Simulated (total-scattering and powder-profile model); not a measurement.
# Distances between atoms in Ba₃Cr₂O₈: the function G(r)

Ba₃Cr₂O₈, trigonal, space group R3̄m (No. 166), with a = 5.745 Å and c = 21.388 Å. G(r) = 4πr(ρ(r) − ρ₀) was simulated for X-rays from the atoms' positions and thermal motion, cut at Q = 27 Å⁻¹ as a measurement would be.

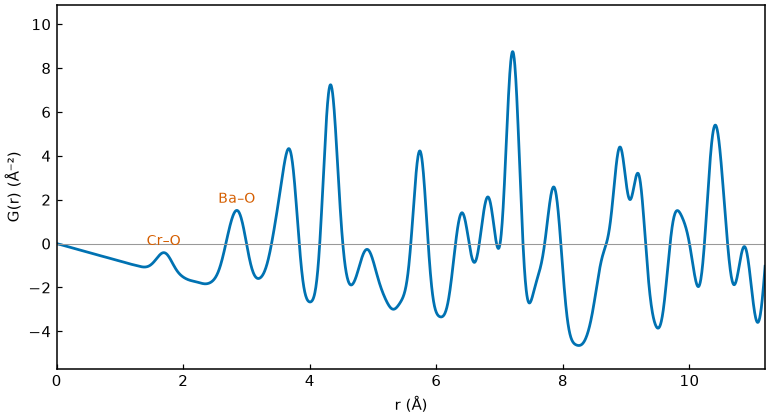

Cr–O pairs make the first peak, at 1.69 Å. In the structure Cr has four O neighbours at 1.68 to 1.71 Å. Next come Ba–O pairs at 2.63 Å. Below the first distance there are no pairs, so G(r) falls along −4πρ₀r, here with ρ₀ = 0.064 atoms/Å³. With X-rays a pair counts by the product of its electrons: Ba–Ba weighs 49 times as much as O–O.

| pair | distance (Å) | neighbours per first atom |
| --- | --- | --- |
| Cr–O | 1.68 to 1.71 | 4 |
| Ba–O | 2.63 | 0.7 |
| Ba–O | 2.76 to 2.93 | 8 |
| O–O | 2.78 | 3 |
| O–O | 2.96 | 1.5 |
| O–O | 3.23 to 3.32 | 2.2 |
| Ba–O | 3.32 | 2 |
